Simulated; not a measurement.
# Field-gradient calculation, with input and output: NbC

System: NbC (I4/mmm, 2 atoms in the cell).
Method: DFT, PBEsol, PAW with the program's default frozen-core files, scalar-relativistic, no spin polarisation.

The structure derives from an entry of the Crystallography Open Database. It belongs to a series of runs on one base structure; here: zz strain of +1 %, PAW files.

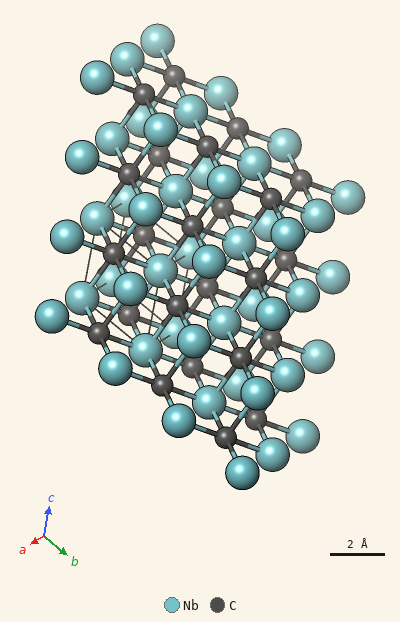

Fig. 1: The structure as given in the input (ball-and-stick view of the reduced cell, repeated 2 × 3 × 3, seen slightly off an axis). Near neighbours in the crystal (not all of them lie inside the picture): Nb has 6 C at 2.20 to 2.22 Å; C has 6 Nb at 2.20 to 2.22 Å.

**Input**
```yaml
crystal:
  lattice:
    - [0.0, 2.2, 2.222]
    - [2.2, 0.0, 2.222]
    - [2.2, 2.2, 0.0]
  atoms:
    - { symbol: Nb, position: [0.0, 0.0, 0.0] }
    - { symbol: C, position: [0.5, 0.5, 0.5] }
kpoints:
  mp_grid: { grid: [14, 14, 14] }
scf:
  occupations: { method: fermi_dirac, width: 0.05 }
hamiltonian:
  xc: pbesol
  pseudopotentials: { kind: paw }
output:
  forces: true
  stress: true
  eigenvalues: true
  efg: { contact_densities: true }
  write_density: true
  write_potential: true
  elf: true
  volumetric_format: npy
```

Command:
```bash
dft run input.yaml --threads 1 --pin off --max-ram 3072MiB --backend cpu --events-out ev --progress --plain --runs-dir out
```

**Log**
```
Nb: output.efg is read without spin–orbit coupling, which moves field gradients at and beside such atoms by some per cent and up to a factor of two; PAW files take it under magnetization.noncollinear and magnetization.spin_orbit
Engine: dft, x86_64-unknown-linux-gnu
Pseudopotentials: kind: paw
Pseudopotential: Nb, paw, valence charge 13, recommended cutoff 420 eV (normal), Nb.paw
Pseudopotential: C, paw, valence charge 4, recommended cutoff 420 eV (normal), C.paw
Functional definition: PBEsol
  exchange = pbesol_x
  correlation = pbesol_c
Crystal: 2 atoms, lattice volume = 21.509 Å³
Basis set: ecut = 420 eV, 411 PW (Γ), exchange–correlation on 48×48×48 points (8 copies of the dense FFT grid, shifted against one another)
Bands: 13, of which v1, the nominal top of the filled ones, is band 9 counted from 1 (8 counted from 0)
Symmetry: 16 space group operations
Space group: I4/mmm (ITA 139), of the structure as read, at distance tolerance 2.8e-5 Å
k-points: 244 of 2744
Non-local potential: Nb, projectors of the file, l = 0: 3, l = 1: 2, l = 2: 2, l = 3: 1
Non-local potential: C, projectors of the file, l = 0: 2, l = 1: 2, l = 2: 1
PAW form: soft (Blöchl's): semilocal exchange-correlation on the pseudo side does not see the compensation charge
PAW frozen core: Nb, regenerated for the run's functional, and the local potential with it (the file was generated under x = pbe(κ = 0.804, μ = 0.2195149727645171), c = pbe(β = 0.06672455060314922))
PAW frozen core: C, regenerated for the run's functional, and the local potential with it (the file was generated under x = pbe(κ = 0.804, μ = 0.2195149727645171), c = pbe(β = 0.06672455060314922))
PAW one-centre angular grid: Nb, 590 points (default); XC on 64 Gauss nodes
PAW one-centre angular grid: C, 110 points (default); XC on 64 Gauss nodes
Initial density: superposition of atomic densities (neutral atoms: chi_scale 0, normalization atom), corrected by the library's trained network
Initial wavefunctions: pseudopotential atomic-orbital guess
Functional: x = pbesol(κ = 0.804, μ = 0.12345679012345678), c = pbesol(β = 0.046)
SCF iter   1: F=—  HF=-4743.376126 eV  |F-HF|=—  |Δ(HF+E_count)|=         —  Δρ=6.19e-3  dr2=8.09e-3  ethr=1.77e-3  ⟨swp⟩=5.1  Hψ=16657  notcnv=0
preconditioner: auto → none  [metal: Δε(μ)=0.028 eV  Ē_g=9.700 eV  σ=0.050 eV  W_gap=0.14  n_scr=8 (ndim 8)  ℏωp=24.0 eV  f_vac=0.000  D(μ)=0.68/eV (n_scr^D=0)  sad-step TF]
SCF iter   2: F=—  HF=-4743.374686 eV  |F-HF|=—  |Δ(HF+E_count)|=   1.44e-3  Δρ=3.81e-3  dr2=3.31e-3  ethr=4.76e-5  ⟨swp⟩=1.1  Hψ=5178  notcnv=0
SCF iter   3: F=—  HF=-4743.373900 eV  |F-HF|=—  |Δ(HF+E_count)|=   7.86e-4  Δρ=4.30e-4  dr2=2.52e-5  ethr=1.95e-5  ⟨swp⟩=2.0  Hψ=3860  notcnv=0
SCF iter   4: F=—  HF=-4743.373891 eV  |F-HF|=—  |Δ(HF+E_count)|=   9.67e-6  Δρ=8.84e-5  dr2=1.19e-6  ethr=1.48e-7  ⟨swp⟩=2.9  Hψ=5334  notcnv=0
iter 5 did not close the SCF: its close was put off for the readings that it lacked (scf_convergence_deferred on its scf_iter line)
SCF iter   5: F=-4743.373891 eV  HF=-4743.373891 eV  |F-HF|=2.55e-8  |Δ(HF+E_count)|=   1.38e-9  Δρ=1.44e-5  dr2=3.63e-8  ethr=7.01e-9  ⟨swp⟩=2.3  Hψ=4458  notcnv=0
SCF iter   6: F=-4743.373891 eV  HF=-4743.373891 eV  |F-HF|=5.09e-11  |Δ(HF+E_count)|=   1.21e-8  Δρ=1.61e-6  dr2=1.84e-10  ethr=2.14e-10  ⟨swp⟩=5.1  Hψ=16414  notcnv=0
SCF 1 converged in 6 iterations: F = -4743.373891 eV  dr2 = 1.84e-10
  greatest PAW one-centre occupation: 0.998 electrons in one spin orbital (limit 2), on the Nb atom at site 0 (counted from 0), in its partial waves of l = 0
SCF converged after 6 iterations
Free energy (F): -4743.373891 eV
Harris-Foulkes:  -4743.373891 eV  (|F-HF|=5.09e-11)
Internal energy: -4743.368299 eV  (E = F + TS)
E sigma→0 (E₀):  -4743.371095 eV
Entropy (-TS):   -0.005591 eV (-2.796 meV/atom)
Fermi energy:    19.519645 eV
--- Per-component energies (eV) ---
  E_band       = -21.365400
  E_kinetic    = 487.226216
  E_local      = -678.482514  (includes V_loc(G=0)·N_el)
  E_nonlocal   = 145.824826
  E_hartree    = 206.636430
  E_xc         = -224.644675
  E_vxc        = -275.093733  (∫ρ·V_xc dr)
  E_paw        = -3112.004776  (= ΣΔE_a)
  E_vpaw       = -114.112855  (= ΣTr[D̂ρ^β])
  E_aug_tail   = 0.000017  (compensation charges beyond the density's cutoff)
  E_ewald      = -1568.133632
  E_core_change = 0.209809  (= ΣΔE_core)
  E_smearing   = -0.005591  (= −TS)
  E_closure    = 0.000000  (closes the sum)
  Σ components = -4743.373891   (vs F -4743.373891, Δ=0.00e0)
--- Forces (eV/Å), atoms counted from 1 ---
  atom   1  Nb    -0.00000000     0.00000000    -0.00000000
  atom   2  C      0.00000000    -0.00000000    -0.00000000
  max |Σ_I F_I| component: 6.31e-30 eV/Å
--- Stress (GPa, compression-positive) ---
       10.230704       0.000000       0.000000
        0.000000      10.230704       0.000000
        0.000000       0.000000       3.865205
  P = ⅓ Tr σ = 8.1089 GPa (81.089 kbar)
--- PAW observables at the nuclei: V_zz in 10²¹ V/m², potentials from the cell's mean, atoms counted from 1 ---
  atom   1  Nb V_zz =    +1.913816   η = 0.0000   by run symmetry: allowed
            electrostatic potential = -6145.365457 V   contact ρ = 540033.453321 e/Å³
  atom   2  C  V_zz =    +0.162076   η = 0.0000   by run symmetry: allowed
            electrostatic potential = -427.136841 V   contact ρ = 862.154963 e/Å³
--- Band table (eV; the first three rows and the last of 244) ---
  k-point 0: bands = ["-36.0769", "-11.8000", "-11.7984", "-11.7984", "5.8548", "17.9915", "18.1045", "18.1045", "19.1806", "19.2428", "19.2428", "19.7848", "19.9042"]
  k-point 1: bands = ["-36.0706", "-11.8509", "-11.8045", "-11.8027", "5.9930", "17.4740", "17.7753", "17.8554", "18.5658", "18.6036", "19.5590", "20.9482", "21.0618"]
  k-point 2: bands = ["-36.0529", "-11.9943", "-11.8187", "-11.8147", "6.3903", "16.4001", "16.8062", "16.8663", "18.7762", "18.8110", "19.9987", "22.4997", "22.6320"]
  k-point 243: bands = ["-35.9087", "-12.6506", "-12.1202", "-12.1202", "7.1654", "15.0448", "15.5348", "18.2003", "18.2003", "21.5849", "22.9204", "22.9204", "26.3499"]
```

**File rho_z.tsv**
```
# z_ang	rho[e/angstrom^3]
# format = dft-planar-average/11
# lattice	0.000000000	2.200000000	2.222000000
# lattice	2.200000000	0.000000000	2.222000000
# lattice	2.200000000	2.200000000	0.000000000
# sites	2
# site	41	0.000000000	0.000000000	0.000000000
# site	6	2.200000000	2.200000000	2.222000000
0.000000	1.192143e0
0.129636	1.178329e0
0.259272	1.132210e0
0.388909	1.047152e0
0.518545	9.283189e-1
0.648181	7.973046e-1
0.777817	6.823825e-1
0.907454	6.034874e-1
1.037090	5.640817e-1
1.166726	5.537297e-1
1.296362	5.570236e-1
1.425999	5.622068e-1
1.555635	5.642433e-1
1.685271	5.622068e-1
1.814907	5.570236e-1
1.944544	5.537297e-1
2.074180	5.640817e-1
2.203816	6.034874e-1
2.333452	6.823825e-1
2.463089	7.973046e-1
2.592725	9.283189e-1
2.722361	1.047152e0
2.851997	1.132210e0
2.981634	1.178329e0
```

**File v_z.tsv**
```
# z_ang	v_es[eV]	v_tot[eV]
# format = dft-planar-average/11
# xc	pbesol
# density_cutoff_ev	1680
# datasets	Nb=:simpson_from_first_knot:soft:shift=-741135	C=:simpson_from_first_knot:soft:shift=-124771
# lattice	0.000000000	2.200000000	2.222000000
# lattice	2.200000000	0.000000000	2.222000000
# lattice	2.200000000	2.200000000	0.000000000
# sites	2
# site	41	0.000000000	0.000000000	0.000000000
# site	6	2.200000000	2.200000000	2.222000000
0.000000	-1.393281e0	-1.580750e1
0.129636	-9.865984e-1	-1.536381e1
0.259272	1.832426e-1	-1.407762e1
0.388909	1.980135e0	-1.208075e1
0.518545	4.188091e0	-9.604130e0
0.648181	6.534462e0	-6.955954e0
0.777817	8.624345e0	-4.572467e0
0.907454	1.003201e1	-2.912785e0
1.037090	1.062882e1	-2.130355e0
1.166726	1.056405e1	-2.094985e0
1.296362	1.010923e1	-2.535019e0
1.425999	9.613427e0	-3.063496e0
1.555635	9.404738e0	-3.292947e0
1.685271	9.613427e0	-3.063496e0
1.814907	1.010923e1	-2.535019e0
1.944544	1.056405e1	-2.094985e0
2.074180	1.062882e1	-2.130355e0
2.203816	1.003201e1	-2.912785e0
2.333452	8.624345e0	-4.572467e0
2.463089	6.534462e0	-6.955954e0
2.592725	4.188091e0	-9.604130e0
2.722361	1.980135e0	-1.208075e1
2.851997	1.832426e-1	-1.407762e1
2.981634	-9.865984e-1	-1.536381e1
```

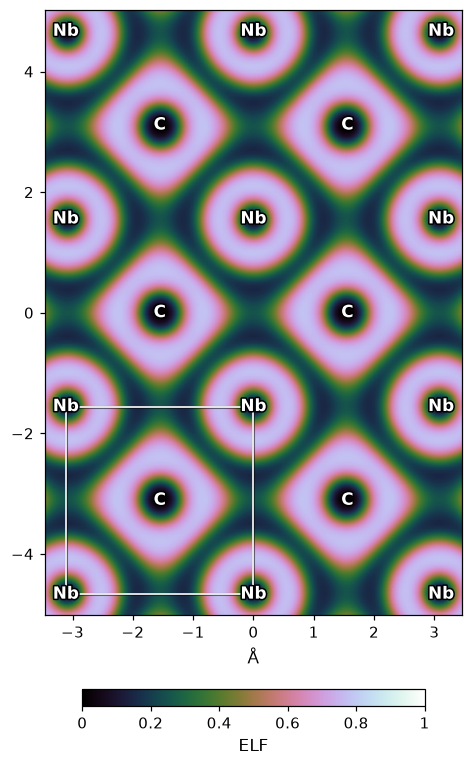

Fig. 2: ELF on the (001) plane of the conventional cell. Atoms in the plane: Nb and C. Nb–C (2.20 Å): the ELF is about 0.25 at the midpoint (no shared pair; the contact is polar). The strong features right at Nb lie inside the PAW spheres (semicore, d or f shells) and say nothing about bonding. The fields are those of the smooth PAW valence density.

**Summary**

| quantity | value |
| --- | --- |
| outcome | converged |
| space group (tolerance 0.01 Å) | I4/mmm (139) |
| electrons treated | 17 |
| free energy | −4743.3739 eV |
| Fermi energy | 19.520 eV |
| pressure | 8.11 GPa |
| field gradient V_zz (10²¹ V/m²) | Nb 1.91, C 0.16 |
| largest force (length of the vector) | under 0.001 eV/Å |
| hardware | 1 thread of AMD EPYC (Zen 5), 32 GiB of memory available, shared host |
| wall time | 3.4 s |
| peak memory | 0.46 GiB |

**Remarks**

The program warns: the field gradients leave out spin–orbit coupling.
